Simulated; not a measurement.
**Single-point calculation of HfOs**

- system: HfOs (2 atoms in the cell)
- method: DFT PBEsol, scalar-relativistic, plane waves, PAW, no spin polarisation

The structure derives from an entry of the Crystallography Open Database. Figures and captions count atoms from 1; the log counts them from 0 in places.

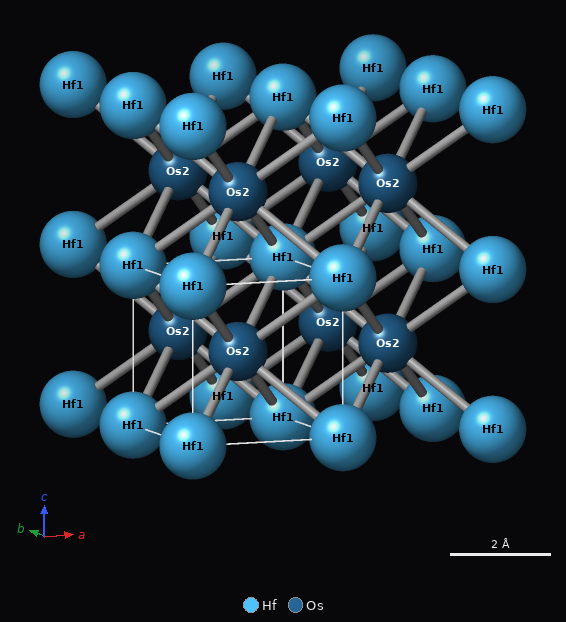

Figure 1. The input geometry (ball-and-stick view of the cell of the calculation, repeated 2 × 2 × 2, seen slightly off an axis; atoms are numbered from 1 in the order of the input).

Input file
```yaml
crystal:
  lattice:
    - [3.239, 0.0, 0.0]
    - [0.0, 3.239, 0.0]
    - [0.0, 0.0, 3.239]
  atoms:
    - { symbol: Hf, position: [0.0, 0.0, 0.0] }
    - { symbol: Os, position: [0.5, 0.5, 0.5] }
basis:
  ecutwfc: 420
  fft_grid_basis: typed
kpoints:
  mp_grid: { grid: [10, 10, 10] }
hamiltonian:
  xc: pbesol
  pseudopotentials: { kind: paw }
scf:
  occupations: { method: gaussian, width: 0.05 }
output:
  forces: true
  stress: true
  eigenvalues: true
  bader: true
  write_density: true
  volumetric_format: npy
```

Command:
```bash
dft run input.yaml --threads 1 --pin off --max-ram 2560MiB --backend cpu --events-out ev --progress --plain --runs-dir out
```

Output
```
Engine: dft, aarch64-unknown-linux-gnu
Pseudopotentials: kind: paw
Pseudopotential: Hf, paw, valence charge 26, recommended cutoff 420 eV (normal), Hf.paw
Pseudopotential: Os, paw, valence charge 16, recommended cutoff 420 eV (normal), Os.paw
Functional definition: PBEsol
  exchange = pbesol_x
  correlation = pbesol_c
Crystal: 2 atoms, lattice volume = 33.981 Å³
Basis set: ecut = 420 eV, 691 PW (Γ), exchange–correlation on 48×48×48 points (8 copies of the dense FFT grid, shifted against one another)
Bands: 26, of which v1, the nominal top of the filled ones, is band 21 counted from 1 (20 counted from 0)
Symmetry: 48 space group operations
Space group: Pm-3m (ITA 221), of the structure as read, at distance tolerance 3.2e-5 Å
k-points: 56 of 1000
Non-local potential: Hf, projectors of the file, l = 0: 3, l = 1: 2, l = 2: 2, l = 3: 3
Non-local potential: Os, projectors of the file, l = 0: 3, l = 1: 2, l = 2: 2, l = 3: 1
PAW form: soft (Blöchl's): semilocal exchange-correlation on the pseudo side does not see the compensation charge
PAW frozen core: Hf, regenerated for the run's functional, and the local potential with it (the file was generated under x = pbe(κ = 0.804, μ = 0.2195149727645171), c = pbe(β = 0.06672455060314922))
PAW frozen core: Os, regenerated for the run's functional, and the local potential with it (the file was generated under x = pbe(κ = 0.804, μ = 0.2195149727645171), c = pbe(β = 0.06672455060314922))
PAW one-centre angular grid: Hf, 590 points (default); XC on 64 Gauss nodes
PAW one-centre angular grid: Os, 590 points (default); XC on 64 Gauss nodes
Initial density: superposition of atomic densities (neutral atoms: chi_scale 0, normalization atom), corrected by the library's trained network
Initial wavefunctions: pseudopotential atomic-orbital guess
Functional: x = pbesol(κ = 0.804, μ = 0.12345679012345678), c = pbesol(β = 0.046)
SCF iter   1: F=—  HF=-26850.381549 eV  |F-HF|=—  |Δ(HF+E_count)|=         —  Δρ=8.93e-3  dr2=5.56e-2  ethr=1.77e-3  ⟨swp⟩=5.0  Hψ=5269  notcnv=0
preconditioner: auto → Resta (q_TF=auto, 2.826 Å⁻¹)  ε∞=6.7  [insulator: Δε(μ)=0.109 eV  Ē_g=15.133 eV  σ=0.050 eV  W_gap=0.70  n_scr=18 (ndim 8)  ℏωp=36.0 eV  f_vac=0.000  D(μ)=0.66/eV (n_scr^D=0)  ε∞_Penn≈6.7]
SCF iter   2: F=—  HF=-26850.375525 eV  |F-HF|=—  |Δ(HF+E_count)|=   6.02e-3  Δρ=4.84e-3  dr2=1.70e-2  ethr=1.32e-4  ⟨swp⟩=1.2  Hψ=1915  notcnv=0
SCF iter   3: F=—  HF=-26850.372739 eV  |F-HF|=—  |Δ(HF+E_count)|=   2.79e-3  Δρ=6.16e-4  dr2=1.76e-4  ethr=4.05e-5  ⟨swp⟩=2.0  Hψ=1643  notcnv=0  defer=4
SCF iter   4: F=—  HF=-26850.372762 eV  |F-HF|=—  |Δ(HF+E_count)|=   2.30e-5  Δρ=3.93e-4  dr2=3.12e-5  ethr=4.19e-7  ⟨swp⟩=2.0  Hψ=2525  notcnv=0  defer=4
SCF iter   5: F=—  HF=-26850.372692 eV  |F-HF|=—  |Δ(HF+E_count)|=   7.06e-5  Δρ=1.02e-4  dr2=1.46e-6  ethr=7.43e-8  ⟨swp⟩=2.9  Hψ=2661  notcnv=0  defer=4
SCF iter   6: F=—  HF=-26850.372676 eV  |F-HF|=—  |Δ(HF+E_count)|=   1.61e-5  Δρ=1.19e-5  dr2=3.37e-8  ethr=2.38e-10  ⟨swp⟩=7.0  Hψ=7508  notcnv=0
SCF iter   7: F=-26850.372676 eV  HF=-26850.372676 eV  |F-HF|=5.59e-9  |Δ(HF+E_count)|=   1.42e-7  Δρ=2.89e-6  dr2=1.46e-9  ethr=8.03e-11  ⟨swp⟩=4.8  Hψ=4992  notcnv=0
SCF 1 converged in 7 iterations: F = -26850.372676 eV  dr2 = 1.46e-9
  greatest PAW one-centre occupation: 1.000 electrons in one spin orbital (limit 2), on the Os atom at site 1 (counted from 0), in its partial waves of l = 0
```

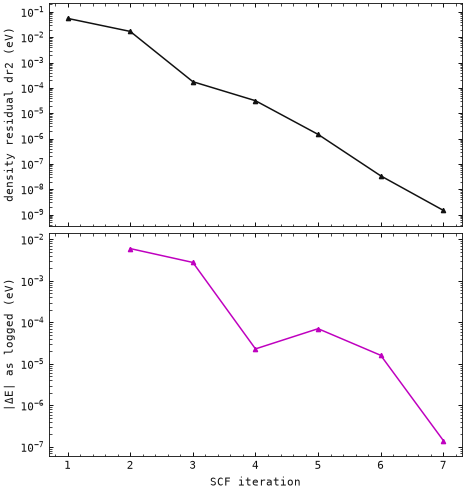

Figure 2. Convergence of the self-consistent field: density residual dr2 and size of the energy change against the SCF iteration. The residual falls at every step.

```
SCF converged after 7 iterations
Free energy (F): -26850.372676 eV
Harris-Foulkes:  -26850.372676 eV  (|F-HF|=5.59e-9)
Internal energy: -26850.371837 eV  (E = F + TS)
E sigma→0 (E₀):  -26850.372257 eV
Entropy (-TS):   -0.000838 eV (-0.419 meV/atom)
Fermi energy:    23.676813 eV
--- Per-component energies (eV) ---
  E_band       = 39.851445
  E_kinetic    = 988.665181
  E_local      = -5615.261798  (includes V_loc(G=0)·N_el)
  E_nonlocal   = -1236.415572
  E_hartree    = 2624.578301
  E_xc         = -563.914516
  E_vxc        = -550.934816  (∫ρ·V_xc dr)
  E_paw        = -15688.382795  (= ΣΔE_a)
  E_vpaw       = 1204.643302  (= ΣTr[D̂ρ^β])
  E_aug_tail   = -0.000044  (compensation charges beyond the density's cutoff)
  E_ewald      = -7361.139620
  E_core_change = 1.499025  (= ΣΔE_core)
  E_smearing   = -0.000838  (= −TS)
  E_closure    = -0.000000  (closes the sum)
  Σ components = -26850.372676   (vs F -26850.372676, Δ=0.00e0)
--- Forces (eV/Å), atoms counted from 1 ---
  atom   1  Hf    -0.00000000     0.00000000    -0.00000000
  atom   2  Os     0.00000000    -0.00000000     0.00000000
  max |Σ_I F_I| component: 2.87e-29 eV/Å
--- Stress (GPa, compression-positive) ---
       -3.630948       0.000000       0.000000
        0.000000      -3.630948       0.000000
        0.000000       0.000000      -3.630948
  P = ⅓ Tr σ = -3.6309 GPa (-36.309 kbar)
--- Band table (eV; the first three rows and the last of 56) ---
  k-point 0: bands = ["-62.3304", "-38.0757", "-21.7280", "-21.7280", "-21.7280", "-6.6383", "-6.6383", "-6.6383", "11.9940", "11.9940", "11.9940", "12.0055", "12.0055", "12.0055", "12.0178", "14.5992", "18.2904", "18.2904", "22.0486", "22.0486", "22.0486", "26.1282", "26.1282", "29.7007", "29.7007", "29.7007"]
  k-point 1: bands = ["-62.3301", "-38.0743", "-21.7357", "-21.7269", "-21.7269", "-6.6793", "-6.6375", "-6.6375", "11.9911", "11.9951", "11.9951", "12.0011", "12.0061", "12.0061", "12.0159", "14.8297", "18.3998", "18.4607", "22.0180", "22.0180", "22.1213", "25.8230", "26.2201", "28.6104", "28.6104", "29.5186"]
  k-point 2: bands = ["-62.3294", "-38.0707", "-21.7557", "-21.7242", "-21.7242", "-6.7850", "-6.6353", "-6.6353", "11.9834", "11.9899", "11.9958", "11.9958", "12.0098", "12.0098", "12.0110", "15.4915", "18.7187", "18.9019", "21.9507", "21.9507", "22.3249", "25.0351", "26.3402", "27.1722", "27.1722", "29.0418"]
  k-point 55: bands = ["-62.3226", "-38.0281", "-21.7972", "-21.7972", "-21.7972", "-6.9622", "-6.9622", "-6.9622", "11.9851", "11.9888", "11.9888", "11.9888", "12.0222", "12.0222", "12.0222", "20.4382", "20.4382", "20.4382", "21.5766", "21.5766", "21.5766", "24.2429", "24.2429", "27.8745", "29.9676", "29.9676"]
--- Bader charges: 2 sites ---
  site symbol  charge [e]  shift [e]
     0     Hf      1.5302     0.0010
     1     Os     -1.5302     0.0010
  estimated error of the sums over rays = 4.2e-4 e
```

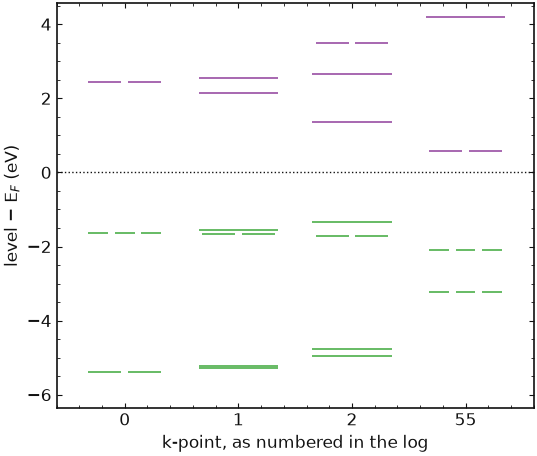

Figure 3. Kohn–Sham levels near the Fermi level (dotted) at the few k-points that the log prints; levels within 0.02 eV of each other stand side by side. The system is metallic on the full mesh.

Results in brief

```json
{"quantity": "outcome", "value": "converged"}
{"quantity": "space group (tolerance 0.01 Å)", "value": "Pm-3m (221)"}
{"quantity": "electrons treated", "value": "42"}
{"quantity": "free energy", "value": "−26850.3727 eV"}
{"quantity": "Fermi energy", "value": "23.677 eV"}
{"quantity": "gap on the k-point mesh", "value": "none (metallic)"}
{"quantity": "pressure", "value": "−3.63 GPa"}
{"quantity": "largest force (length of the vector)", "value": "under 0.001 eV/Å"}
{"quantity": "hardware", "value": "1 thread of Arm Neoverse N1, 98 GiB of memory available, shared host"}
{"quantity": "wall time", "value": "23 s"}
{"quantity": "peak memory", "value": "0.34 GiB"}
```

Notes

Spin–orbit coupling is left out, which matters for Hf and Os.
